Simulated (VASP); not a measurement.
# Atoms in ErAs

ErAs, tetragonal, space group I4/mmm (No. 139), a = 4.061 Å and c = 5.816 Å. Cell and atoms were relaxed with PBEsol+U in VASP.

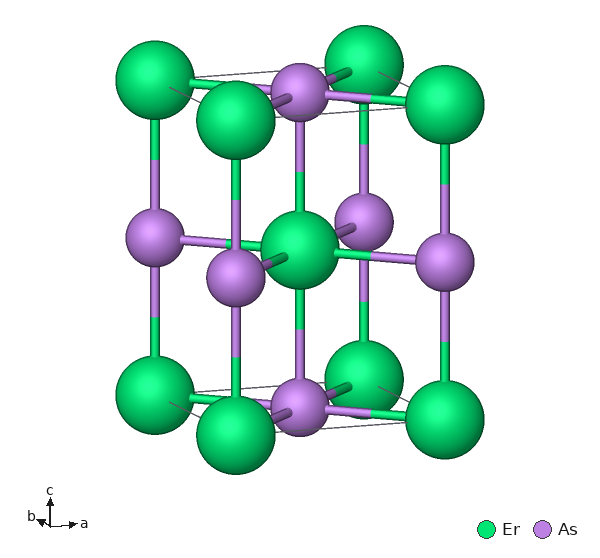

An atom on a face belongs half to this cell, one on an edge a quarter and one at a corner an eighth, since the neighbouring cells share it. That gives:

| element | place | drawn | share of each | atoms |
| --- | --- | --- | --- | --- |
| Er | at a corner | 8 | 1/8 | 1 |
| Er | inside | 1 | 1 | 1 |
| As | on an edge | 4 | 1/4 | 1 |
| As | on a face | 2 | 1/2 | 1 |

So the cell holds 2 Er and 2 As, which is two formula units of ErAs.

Its volume is 95.94 Å³ and the atoms in it weigh 484.36 u, so the density is 484.36 × 1.6605 / 95.94 = 8.38 g/cm³.

Measured cost: 28 min on 4 MPI ranks of AMD EPYC 9R45 (Zen 5), shared host (VASP, cell relaxation, PBEsol+U, spin-polarised, ErAs, 4 atoms, k-mesh 6×6×6, cutoff 460 eV).
